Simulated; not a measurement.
## LaHg2: single-point calculation

- system: LaHg2 (P-3m1, 3 atoms in the cell)
- method: DFT PBEsol, scalar-relativistic, plane waves, PAW, no spin polarisation

The structure derives from an entry of the Crystallography Open Database. Figures and captions count atoms from 1; the log counts them from 0 in places.

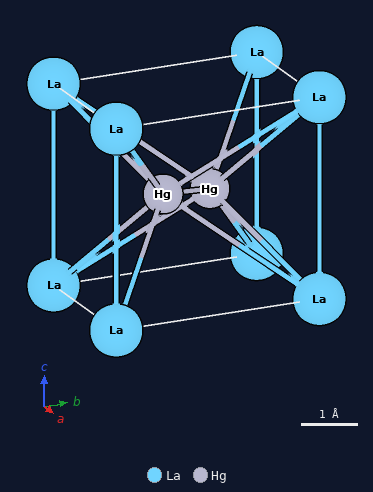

Figure 1. The structure as given in the input (ball-and-stick view of the cell of the calculation, seen slightly off an axis). An atom can appear more than once, as a periodic image.

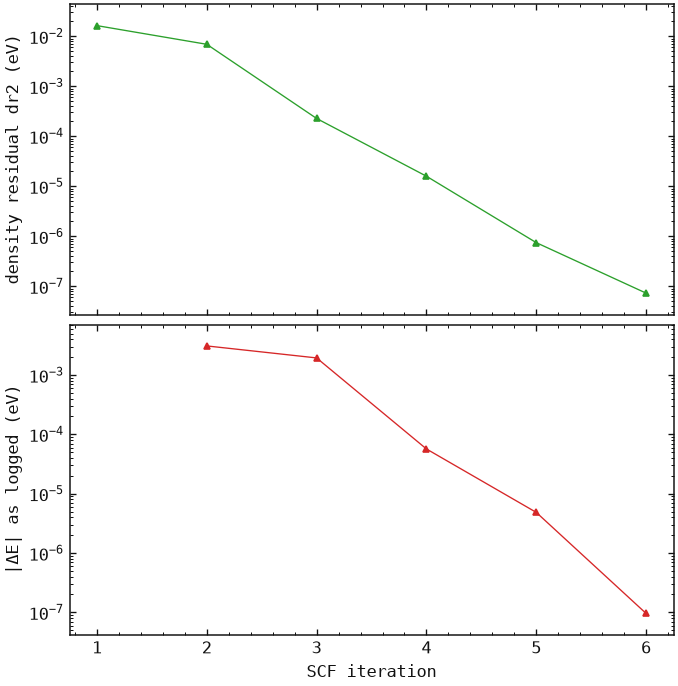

Figure 2. Convergence of the self-consistent field: density residual dr2 and size of the energy change against the SCF iteration. The residual falls at every step.

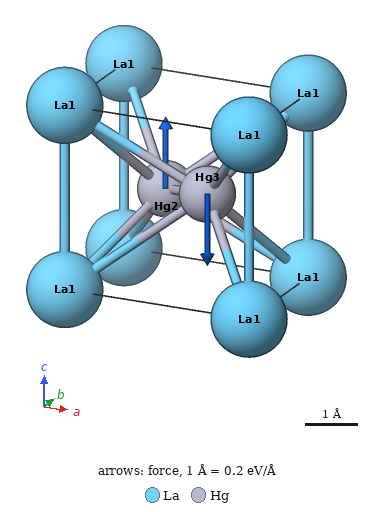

Figure 3. Forces on the atoms as blue arrows (ball-and-stick view of the cell of the calculation, seen slightly off an axis; atoms are numbered from 1 in the order of the input). The largest act on Hg2, Hg3 (0.29 eV/Å). The geometry is not a stationary point of this energy.

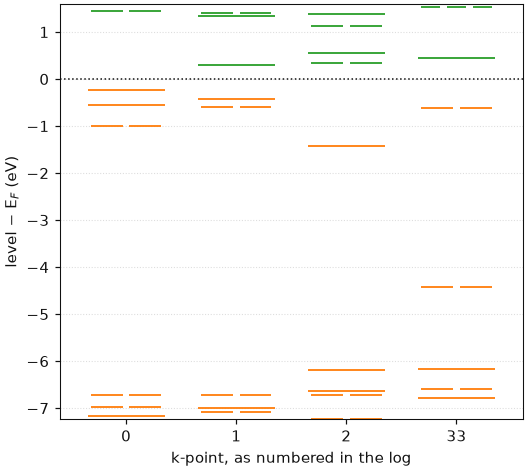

Figure 4. Kohn–Sham levels near the Fermi level (dotted) at the few k-points that the log prints; levels within 0.02 eV of each other stand side by side. The system is metallic on the full mesh.

The input and output of the run follow.

**Input**
```yaml
crystal:
  lattice:
    - [4.97647956, 0.0, 0.0]
    - [-2.48823978, 4.30975772, 0.0]
    - [0.0, 0.0, 3.66212582]
  atoms:
    - { symbol: La, position: [0.0, 0.0, 0.0] }
    - { symbol: Hg, position: [0.3333333333, 0.6666666667, 0.45] }
    - { symbol: Hg, position: [0.6666666667, 0.3333333333, 0.55] }
basis:
  ecutwfc: 420
kpoints:
  mp_grid: { grid: [6, 6, 6] }
hamiltonian:
  xc: pbesol
scf:
  occupations: { method: gaussian, width: 0.1 }
output:
  forces: true
  stress: true
  eigenvalues: true
```

Launch command:
```bash
dft run input.yaml --threads 8 --pin off --max-ram 14336MiB --backend cpu --events-out ev --progress --plain --runs-dir out
```

**What the program printed**
```
Engine: dft, x86_64-unknown-linux-gnu
Pseudopotentials: kind: paw
Pseudopotential: La, paw, valence charge 11, recommended cutoff 420 eV (normal), La.paw
Pseudopotential: Hg, paw, valence charge 20, recommended cutoff 420 eV (normal), Hg.paw
Functional definition: PBEsol
  exchange = pbesol_x
  correlation = pbesol_c
Crystal: 3 atoms, lattice volume = 78.543 Å³
Basis set: ecut = 420 eV, 1543 PW (Γ), exchange–correlation on 72×72×50 points (8 copies of the dense FFT grid, shifted against one another)
Bands: 31, of which v1, the nominal top of the filled ones, is band 26 counted from 1 (25 counted from 0)
Symmetry: 12 space group operations
Space group: P-3m1 (ITA 164), of the structure as read, at distance tolerance 4.3e-5 Å
k-points: 34 of 216
Non-local potential: La, projectors of the file, l = 0: 3, l = 1: 2, l = 2: 2, l = 3: 3
Non-local potential: Hg, projectors of the file, l = 0: 3, l = 1: 2, l = 2: 2, l = 3: 1
PAW form: soft (Blöchl's): semilocal exchange-correlation on the pseudo side does not see the compensation charge
PAW frozen core: La, regenerated for the run's functional, and the local potential with it (the file was generated under x = pbe(κ = 0.804, μ = 0.2195149727645171), c = pbe(β = 0.06672455060314922))
PAW frozen core: Hg, regenerated for the run's functional, and the local potential with it (the file was generated under x = pbe(κ = 0.804, μ = 0.2195149727645171), c = pbe(β = 0.06672455060314922))
PAW one-centre angular grid: La, 590 points (default); XC on 64 Gauss nodes
PAW one-centre angular grid: Hg, 590 points (default); XC on 64 Gauss nodes
Initial density: superposition of atomic densities (neutral atoms: chi_scale 0, normalization atom), corrected by the library's trained network
Initial wavefunctions: pseudopotential atomic-orbital guess
Functional: x = pbesol(κ = 0.804, μ = 0.12345679012345678), c = pbesol(β = 0.046)
SCF iter   1: F=—  HF=-33499.016238 eV  |F-HF|=—  |Δ(HF+E_count)|=         —  Δρ=4.10e-3  dr2=1.63e-2  ethr=1.77e-3  ⟨swp⟩=4.4  Hψ=3675  notcnv=0
preconditioner: auto → Kerker (q_TF=auto, 2.539 Å⁻¹)  [metal: Δε(μ)=0.046 eV  Ē_g=9.383 eV  σ=0.100 eV  W_gap=0.25  n_scr=26 (ndim 8)  ℏωp=24.1 eV  f_vac=0.000  D(μ)=2.45/eV (n_scr^D=20)]
SCF iter   2: F=—  HF=-33499.013147 eV  |F-HF|=—  |Δ(HF+E_count)|=   3.09e-3  Δρ=2.38e-3  dr2=6.90e-3  ethr=3.19e-5  ⟨swp⟩=2.8  Hψ=2052  notcnv=0
SCF iter   3: F=—  HF=-33499.011211 eV  |F-HF|=—  |Δ(HF+E_count)|=   1.94e-3  Δρ=3.45e-4  dr2=2.27e-4  ethr=1.35e-5  ⟨swp⟩=2.1  Hψ=1275  notcnv=0
SCF iter   4: F=—  HF=-33499.011155 eV  |F-HF|=—  |Δ(HF+E_count)|=   5.67e-5  Δρ=1.30e-4  dr2=1.59e-5  ethr=4.44e-7  ⟨swp⟩=2.0  Hψ=1876  notcnv=0
SCF iter   5: F=—  HF=-33499.011160 eV  |F-HF|=—  |Δ(HF+E_count)|=   4.84e-6  Δρ=2.56e-5  dr2=7.47e-7  ethr=3.12e-8  ⟨swp⟩=2.1  Hψ=1711  notcnv=0  defer=1
SCF iter   6: F=-33499.011159 eV  HF=-33499.011159 eV  |F-HF|=2.05e-8  |Δ(HF+E_count)|=   9.59e-8  Δρ=7.91e-6  dr2=7.31e-8  ethr=1.96e-10  ⟨swp⟩=9.6  Hψ=5509  notcnv=0
SCF 1 converged in 6 iterations: F = -33499.011159 eV  dr2 = 7.31e-8
  greatest PAW one-centre occupation: 1.000 electrons in one spin orbital (limit 2), on the Hg atom at site 2 (counted from 0), in its partial waves of l = 0
SCF converged after 6 iterations
Free energy (F): -33499.011159 eV
Harris-Foulkes:  -33499.011159 eV  (|F-HF|=2.05e-8)
Internal energy: -33498.998314 eV  (E = F + TS)
E sigma→0 (E₀):  -33499.004737 eV
Entropy (-TS):   -0.012845 eV (-4.282 meV/atom)
Fermi energy:    14.444735 eV
--- Per-component energies (eV) ---
  E_band       = -822.655040
  E_kinetic    = 1399.761012
  E_local      = -6068.508433  (includes V_loc(G=0)·N_el)
  E_nonlocal   = 245.388105
  E_hartree    = 2611.508642
  E_xc         = -578.063909
  E_vxc        = -673.096237  (∫ρ·V_xc dr)
  E_paw        = -24927.731596  (= ΣΔE_a)
  E_vpaw       = -949.216866  (= ΣTr[D̂ρ^β])
  E_aug_tail   = 0.001790  (compensation charges beyond the density's cutoff)
  E_ewald      = -6182.180738
  E_core_change = 0.826812  (= ΣΔE_core)
  E_smearing   = -0.012845  (= −TS)
  E_closure    = -0.000000  (closes the sum)
  Σ components = -33499.011159   (vs F -33499.011159, Δ=0.00e0)
--- Forces (eV/Å), atoms counted from 1 ---
  atom   1  La    -0.00000000     0.00000000     0.00000000
  atom   2  Hg     0.00000000    -0.00000000     0.28793775
  atom   3  Hg     0.00000000     0.00000000    -0.28793775
  max |Σ_I F_I| component: 3.70e-17 eV/Å
--- Stress (GPa, compression-positive) ---
       -0.883616       0.000000      -0.000000
        0.000000      -0.883616       0.000000
       -0.000000       0.000000      -2.530740
  P = ⅓ Tr σ = -1.4327 GPa (-14.327 kbar)
--- Band table (eV; the first three rows and the last of 34) ---
  k-point 0: bands = ["-100.9550", "-100.9515", "-49.3456", "-49.3456", "-49.3066", "-49.2997", "-49.2951", "-49.2951", "-18.6044", "-2.3131", "-2.3131", "-1.8814", "6.0325", "6.8079", "6.8461", "6.8461", "6.9770", "6.9770", "7.2847", "7.4692", "7.4692", "7.7156", "7.7156", "13.4457", "13.4457", "13.8983", "14.2132", "15.9012", "15.9012", "16.0979", "16.1790"]
  k-point 1: bands = ["-100.9550", "-100.9515", "-49.3455", "-49.3455", "-49.3073", "-49.3003", "-49.2951", "-49.2951", "-18.5827", "-2.2818", "-2.2818", "-2.1491", "6.2259", "6.8135", "6.8135", "6.9153", "6.9153", "7.1483", "7.3737", "7.3737", "7.4517", "7.7315", "7.7315", "13.8477", "13.8477", "14.0107", "14.7385", "15.7863", "15.8539", "15.8539", "16.1847"]
  k-point 2: bands = ["-100.9550", "-100.9515", "-49.3454", "-49.3454", "-49.3088", "-49.3016", "-49.2950", "-49.2950", "-18.5387", "-2.6360", "-2.2181", "-2.2181", "6.4771", "6.6642", "6.6642", "6.8875", "6.8875", "7.2192", "7.2192", "7.7288", "7.7288", "7.8031", "8.2496", "13.0135", "14.7965", "14.7965", "14.9957", "15.5675", "15.5675", "15.8270", "16.1960"]
  k-point 33: bands = ["-100.9533", "-100.9533", "-49.3499", "-49.3220", "-49.3220", "-49.3041", "-49.3041", "-49.2904", "-18.5134", "-2.8076", "-2.2449", "-2.2449", "6.3407", "6.5904", "6.5904", "6.5981", "7.1949", "7.1949", "7.6523", "7.8548", "7.8548", "8.2844", "10.0139", "10.0139", "13.8219", "13.8219", "14.9026", "15.9704", "15.9719", "15.9719", "16.0862"]
```

**Results in brief**

```json
{"quantity": "outcome", "value": "converged"}
{"quantity": "space group (tolerance 0.01 Å)", "value": "P-3m1 (164)"}
{"quantity": "electrons treated", "value": "51"}
{"quantity": "free energy", "value": "−33499.0112 eV"}
{"quantity": "Fermi energy", "value": "14.445 eV"}
{"quantity": "gap on the k-point mesh", "value": "none (metallic)"}
{"quantity": "pressure", "value": "−1.43 GPa"}
{"quantity": "largest force (length of the vector)", "value": "0.288 eV/Å"}
{"quantity": "hardware", "value": "8 threads of Intel Xeon (Granite Rapids), 32 GiB of memory available, shared host"}
{"quantity": "wall time", "value": "0.53 s (CPU time 2.6 s)"}
{"quantity": "peak memory", "value": "0.55 GiB"}
```

**Notes**

Spin–orbit coupling is left out, which matters for Hg.
